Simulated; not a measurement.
# Magnetic order in a calculation of GdIrSi₃

GdIrSi₃, tetragonal, space group I4mm (No. 107). Collinear spins, PBEsol+U. Red arrows stand for moments up, blue ones for moments down; the arrows' direction in space is only a way to draw them. Other atoms are drawn small. Thin lines mark a cell that repeats in the calculation.

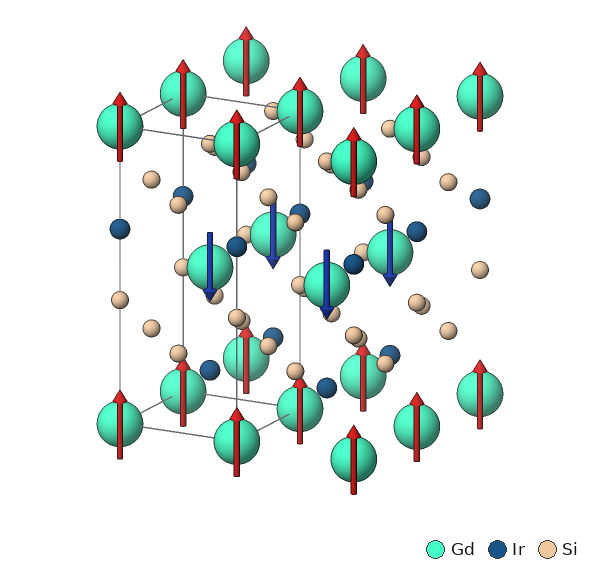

The Gd atoms carry 7.08 μB each, as the program attributes them to the atoms. Counted once each, as many moments point up as down, so the order is antiferromagnetic; the picture shows some atoms more than once. Seen from any one Gd atom, all four Gd at 4.21 Å are parallel; all eight Gd at 5.75 Å are antiparallel; all four Gd at 5.96 Å are parallel. One run doesn't tell whether another order has a lower energy.

Run time: 85 s on 4 threads of Arm Neoverse V1, shared host (SCF, PBEsol+U, spin-polarised, GdSi3Ir, 10 atoms, k-mesh 7×14×14, cutoff 420 eV).
